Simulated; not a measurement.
# C2H7BS: one molecule under many settings

Aim: run C2H7BS under a spread of inputs, and see what each costs and gives.

Method: the settings change from run to run; program: unnamed code, Gaussian basis.

## 1. The geometry

The structure was relaxed beforehand with PBE0-D4 in a triple-zeta def2 set.

SMILES `CBCS`, 11 atoms, charge 0, spin multiplicity 1.

Atoms are counted from 1 here; the program's logs count them from 0.

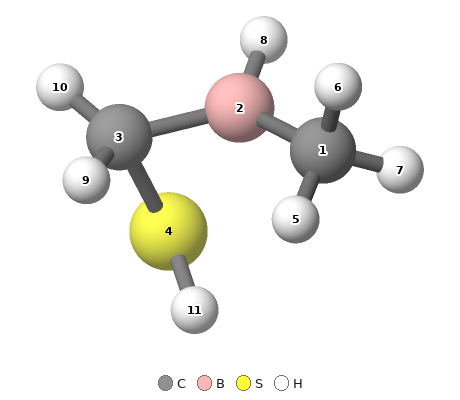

The structure; carbon grey, boron pink, sulfur yellow, hydrogen white; atoms are numbered from 1 in the order of the file.

## 2. r2SCAN0/ANO-RCC-VTZP

Options: finite nuclei, D4 dispersion.

File in.yaml:

```yaml
crystal:
  periodic: [false, false, false]
  atoms:
    - {symbol: C, position_ang: [-1.198942, 0.715870, -0.257673]}
    - {symbol: B, position_ang: [-0.185756, -0.050317, 0.675179]}
    - {symbol: C, position_ang: [1.337163, -0.120529, 0.358550]}
    - {symbol: S, position_ang: [0.737802, -1.749484, -0.272158]}
    - {symbol: H, position_ang: [-0.817196, 0.912825, -1.265050]}
    - {symbol: H, position_ang: [-1.404359, 1.692976, 0.197873]}
    - {symbol: H, position_ang: [-2.164784, 0.212937, -0.347867]}
    - {symbol: H, position_ang: [-0.530432, -0.452871, 1.752382]}
    - {symbol: H, position_ang: [1.782311, 0.454235, -0.449633]}
    - {symbol: H, position_ang: [2.053327, -0.328961, 1.149013]}
    - {symbol: H, position_ang: [0.456467, -1.343681, -1.520116]}
basis:
  gaussian: {orbitals: ANO-RCC-VTZP, nuclear_model: gaussian}
hamiltonian: {xc: {name: r2SCAN0}, dispersion: d4}
```

Run with:

```sh
$ dft run in.yaml --threads 2 --pin off --events-out ev --progress --plain --max-ram 4352MiB
```

What it wrote:

```text
Functional definition: r2SCAN0
  name "r2SCAN0"
  cite "Bursch, Neugebauer, Ehlert & Grimme, J. Chem. Phys. 156, 134105 (2022) doi:10.1063/5.0086040"
  cite "Furness, Kaplan, Ning, Perdew & Sun, J. Phys. Chem. Lett. 11, 8208 (2020) doi:10.1021/acs.jpclett.0c02405"
  cite "Furness, Kaplan, Ning, Perdew & Sun, J. Phys. Chem. Lett. 11, 9248 (2020) doi:10.1021/acs.jpclett.0c03077"
  parent r2scan
  parameter a = 0.25
  parameter k0 = 0.174
  parameter k1 = 0.065
  parameter a1 = 4.9479
  exchange = (1 - a)*r2scan_x(k0 = k0, k1 = k1, a1 = a1) + a*exact_x
  correlation = r2scan_c
1493 factors; their error is unknown
mean field evaluation 1: about -13720.4268 eV, gradient 6.0e1 eV
mean field evaluation 2: about -13715.1745 eV, gradient 7.1e1 eV
mean field evaluation 4: about -13729.2232 eV, gradient 3.7e0 eV
mean field evaluation 8: about -13729.2609 eV, gradient 5.4e-2 eV
mean field evaluation 16: about -13729.3254 eV, gradient 7.0e-5 eV
mean field -13729.32540923 eV, -504.5434027182 hartree, gradient 7.0e-5 eV, S^2 0.000000; 0 other end points of the search recorded, 0 dependent functions left out
reference -13729.32542487 eV, -504.5434032931 hartree; 20, 20 occupied and 202, 202 virtual orbitals, 1493 factors
Total energy: -13729.38588375 eV, -504.5456251158 hartree
Relativity: scalar
```

Run time: 13 s. Hardware: 2 threads of Arm Neoverse V1, shared host; peak memory 0.5 GiB.

## 3. CCSD/6-31++G**

Options: atoms shaken by 0.08 Å.

File in.yaml:

```yaml
crystal:
  periodic: [false, false, false]
  atoms:
    - {symbol: C, position_ang: [-1.030323, 0.707777, -0.364647]}
    - {symbol: B, position_ang: [-0.165829, -0.120097, 0.809330]}
    - {symbol: C, position_ang: [1.309289, 0.050143, 0.305443]}
    - {symbol: S, position_ang: [0.718998, -1.823805, -0.222726]}
    - {symbol: H, position_ang: [-0.837778, 0.914937, -1.175907]}
    - {symbol: H, position_ang: [-1.361046, 1.744951, 0.247187]}
    - {symbol: H, position_ang: [-2.147318, 0.279846, -0.215427]}
    - {symbol: H, position_ang: [-0.470990, -0.623628, 1.658319]}
    - {symbol: H, position_ang: [1.756755, 0.416567, -0.401605]}
    - {symbol: H, position_ang: [2.056275, -0.476557, 1.020726]}
    - {symbol: H, position_ang: [0.470638, -1.220247, -1.519620]}
basis:
  gaussian: {orbitals: "6-31++G**"}
hamiltonian: {xc: {name: HF}}
correlation: {method: ccsd}
```

The command is unchanged.

What it wrote, cut to the lines that bear on the results:

```text
Functional definition: HF
  name "HF"
  cite "Fock, Z. Phys. 61, 126 (1930) doi:10.1007/BF01340294"
  parent pbe
[...]
1092 factors; integrals over basis functions are off by at most 1.1e-3 eV
[...]
mean field -13655.32304528 eV, -501.8238660038 hartree, gradient 5.5e-6 eV, S^2 0.000000; 0 other end points of the search recorded, 0 dependent functions left out
8 core orbitals not correlated: weight in the atoms' cores, before any rotation towards them, 1.000 or more for the frozen orbitals, at most 0.000 for the correlated occupied ones
reference -13655.32304528 eV, -501.8238660038 hartree; 12, 12 occupied and 102, 102 virtual orbitals, 1092 factors
second order -14.32669326 eV of doubles, -0.00000000 eV of singles
cycle   1  -15.25543593 eV  change   -9.3e-1 eV  update   9.4e-2
[...]
cycle  10  -15.80144958 eV  change    9.6e-6 eV  update   1.4e-5
Total energy: -13671.12449487 eV, -502.4045585654 hartree
```

Wall time 7.5 s (2 threads of Arm Neoverse V1, shared host); peak memory 0.64 GiB.

T1 0.013.

## 4. B3LYP/aug-cc-pVTZ

Set apart from the defaults: a grid of angular degree 47, the search for lower states set to light.

File in.yaml:

```yaml
crystal:
  periodic: [false, false, false]
  atoms:
    - {symbol: C, position_ang: [-1.198942, 0.715870, -0.257673]}
    - {symbol: B, position_ang: [-0.185756, -0.050317, 0.675179]}
    - {symbol: C, position_ang: [1.337163, -0.120529, 0.358550]}
    - {symbol: S, position_ang: [0.737802, -1.749484, -0.272158]}
    - {symbol: H, position_ang: [-0.817196, 0.912825, -1.265050]}
    - {symbol: H, position_ang: [-1.404359, 1.692976, 0.197873]}
    - {symbol: H, position_ang: [-2.164784, 0.212937, -0.347867]}
    - {symbol: H, position_ang: [-0.530432, -0.452871, 1.752382]}
    - {symbol: H, position_ang: [1.782311, 0.454235, -0.449633]}
    - {symbol: H, position_ang: [2.053327, -0.328961, 1.149013]}
    - {symbol: H, position_ang: [0.456467, -1.343681, -1.520116]}
basis:
  gaussian: {orbitals: aug-cc-pVTZ, final_grid: {core_spheres: 20, valence_spheres: 16, degree: 47}}
hamiltonian: {xc: {name: B3LYP}}
scf: {lower_state_search: light}
output: {forces: true}
```

The command is unchanged.

What it wrote, cut to the lines that bear on the results:

```text
Functional definition: B3LYP
  name "B3LYP"
  cite "Stephens, Devlin, Chabalowski & Frisch, J. Phys. Chem. 98, 11623 (1994) doi:10.1021/j100096a001"
  cite "Becke, Phys. Rev. A 38, 3098 (1988) doi:10.1103/PhysRevA.38.3098"
  cite "Lee, Yang & Parr, Phys. Rev. B 37, 785 (1988) doi:10.1103/PhysRevB.37.785"
  cite "Vosko, Wilk & Nusair, Can. J. Phys. 58, 1200 (1980) doi:10.1139/p80-159"
[...]
1423 factors; their error is unknown
[...]
mean field -13702.21634713 eV, -503.5471630612 hartree, gradient 3.9e-5 eV, S^2 0.000000; 0 other end points of the search recorded, 0 dependent functions left out
[...]
reference -13702.21666754 eV, -503.5471748360 hartree; 20, 20 occupied and 329, 329 virtual orbitals, 1423 factors
Total energy: -13702.21666754 eV, -503.5471748360 hartree
Atom 0 at    -1.198942     0.715870    -0.257673 Å, force    -0.094326     0.074257    -0.025492 eV/Å
Atom 1 at    -0.185756    -0.050317     0.675179 Å, force    -0.061346     0.172876     0.290901 eV/Å
Atom 2 at     1.337163    -0.120529     0.358550 Å, force     0.171248     0.346757     0.166657 eV/Å
Atom 3 at     0.737802    -1.749484    -0.272158 Å, force     0.035386    -0.633638    -0.253613 eV/Å
Atom 4 at    -0.817196     0.912825    -1.265050 Å, force    -0.032468    -0.005533     0.040210 eV/Å
Atom 5 at    -1.404359     1.692976     0.197873 Å, force    -0.006442    -0.027478    -0.028079 eV/Å
Atom 6 at    -2.164784     0.212937    -0.347867 Å, force     0.031957     0.034720    -0.007407 eV/Å
Atom 7 at    -0.530432    -0.452871     1.752382 Å, force     0.028072     0.060978    -0.122940 eV/Å
Atom 8 at     1.782311     0.454235    -0.449633 Å, force    -0.023149    -0.035558     0.078653 eV/Å
Atom 9 at     2.053327    -0.328961     1.149013 Å, force    -0.046112     0.038817    -0.064265 eV/Å
Atom 10 at     0.456467    -1.343681    -1.520116 Å, force    -0.002820    -0.026198    -0.074624 eV/Å
Dipole moment:     0.220042     0.030550    -0.243392 e Å
```

Wall time 25 s (2 threads of Arm Neoverse V1, shared host); peak memory 1.3 GiB.

Largest force 0.683 eV/Å, dipole 1.58 D.

## 5. r2SCAN50/aug-cc-pVDZ

Options: density fitting with def2-universal-jkfit, D3(BJ) dispersion, the search for lower states set to full.

Edit in.yaml of step 4 so:

```diff
@@ -15,5 +15,5 @@
 basis:
-  gaussian: {orbitals: aug-cc-pVTZ, final_grid: {core_spheres: 20, valence_spheres: 16, degree: 47}}
-hamiltonian: {xc: {name: B3LYP}}
-scf: {lower_state_search: light}
+  gaussian: {orbitals: aug-cc-pVDZ, fitting: {mean_field: def2-universal-jkfit}}
+hamiltonian: {xc: {name: r2SCAN50}, dispersion: d3bj}
+scf: {lower_state_search: full}
 output: {forces: true}
```

Same command.

What it wrote, cut to the lines that bear on the results:

```text
Warning: the engine holds no damping parameters fitted to this dispersion correction and functional, so the run takes those fitted to r2scan50 beside the three-body term, which d3bj leaves out (hamiltonian.dispersion, under Limitations)
Functional definition: r2SCAN50
  name "r2SCAN50"
  cite "Bursch, Neugebauer, Ehlert & Grimme, J. Chem. Phys. 156, 134105 (2022) doi:10.1063/5.0086040"
  cite "Furness, Kaplan, Ning, Perdew & Sun, J. Phys. Chem. Lett. 11, 8208 (2020) doi:10.1021/acs.jpclett.0c02405"
  cite "Furness, Kaplan, Ning, Perdew & Sun, J. Phys. Chem. Lett. 11, 9248 (2020) doi:10.1021/acs.jpclett.0c03077"
  parent r2scan
[...]
479 factors; integrals over basis functions are off by at most 3.1e-1 eV
[...]
mean field -13697.17975833 eV, -503.3620718367 hartree, gradient 2.3e-5 eV, S^2 0.000000; 0 other end points of the search recorded, 0 dependent functions left out
[...]
reference -13697.17977636 eV, -503.3620724995 hartree; 20, 20 occupied and 139, 139 virtual orbitals, 479 factors
[...]
Atom 0 at    -1.198942     0.715870    -0.257673 Å, force    -0.005062     0.000361    -0.020135 eV/Å
Atom 1 at    -0.185756    -0.050317     0.675179 Å, force     0.021393     0.168272     0.034133 eV/Å
Atom 2 at     1.337163    -0.120529     0.358550 Å, force    -0.014221     0.133257     0.078865 eV/Å
Atom 3 at     0.737802    -1.749484    -0.272158 Å, force     0.032041    -0.140317    -0.124368 eV/Å
Atom 4 at    -0.817196     0.912825    -1.265050 Å, force    -0.021895    -0.023258     0.086098 eV/Å
Atom 5 at    -1.404359     1.692976     0.197873 Å, force     0.027867    -0.083849    -0.032275 eV/Å
Atom 6 at    -2.164784     0.212937    -0.347867 Å, force     0.082654     0.032530     0.012223 eV/Å
Atom 7 at    -0.530432    -0.452871     1.752382 Å, force     0.002408     0.004658    -0.016732 eV/Å
Atom 8 at     1.782311     0.454235    -0.449633 Å, force    -0.055251    -0.060803     0.048844 eV/Å
Atom 9 at     2.053327    -0.328961     1.149013 Å, force    -0.073357    -0.003313    -0.062343 eV/Å
Atom 10 at     0.456467    -1.343681    -1.520116 Å, force     0.003423    -0.027538    -0.004309 eV/Å
Dipole moment:     0.218624     0.059176    -0.253086 e Å
```

Run time: 7 s. Hardware: 2 threads of Arm Neoverse V1, shared host.

Largest force 0.190 eV/Å, dipole 1.63 D.

## 6. r2SCAN0/cc-pVDZ

Set apart from the defaults: D3(BJ) with three-body dispersion, relativity set to scalar.

Edit in.yaml of step 5 so:

```diff
@@ -15,5 +15,3 @@
 basis:
-  gaussian: {orbitals: aug-cc-pVDZ, fitting: {mean_field: def2-universal-jkfit}}
-hamiltonian: {xc: {name: r2SCAN50}, dispersion: d3bj}
-scf: {lower_state_search: full}
-output: {forces: true}
+  gaussian: {orbitals: cc-pVDZ}
+hamiltonian: {xc: {name: r2SCAN0}, dispersion: d3bjatm, pseudopotentials: {relativity: scalar}}
```

The command is unchanged.

What it wrote, cut to the lines that bear on the results:

```text
Functional definition: r2SCAN0
  name "r2SCAN0"
  cite "Bursch, Neugebauer, Ehlert & Grimme, J. Chem. Phys. 156, 134105 (2022) doi:10.1063/5.0086040"
  cite "Furness, Kaplan, Ning, Perdew & Sun, J. Phys. Chem. Lett. 11, 8208 (2020) doi:10.1021/acs.jpclett.0c02405"
  cite "Furness, Kaplan, Ning, Perdew & Sun, J. Phys. Chem. Lett. 11, 9248 (2020) doi:10.1021/acs.jpclett.0c03077"
  parent r2scan
[...]
1222 factors; their error is unknown
[...]
mean field -13724.22811244 eV, -504.3560805163 hartree, gradient 2.7e-5 eV, S^2 0.000000; 0 other end points of the search recorded, 0 dependent functions left out
reference -13724.22812001 eV, -504.3560807943 hartree; 20, 20 occupied and 75, 75 virtual orbitals, 1222 factors
Total energy: -13724.30001517 eV, -504.3587228929 hartree
Relativity: scalar
```

It took 3.1 s on 2 threads of Arm Neoverse V1, shared host.

[end of part 1 of 2]
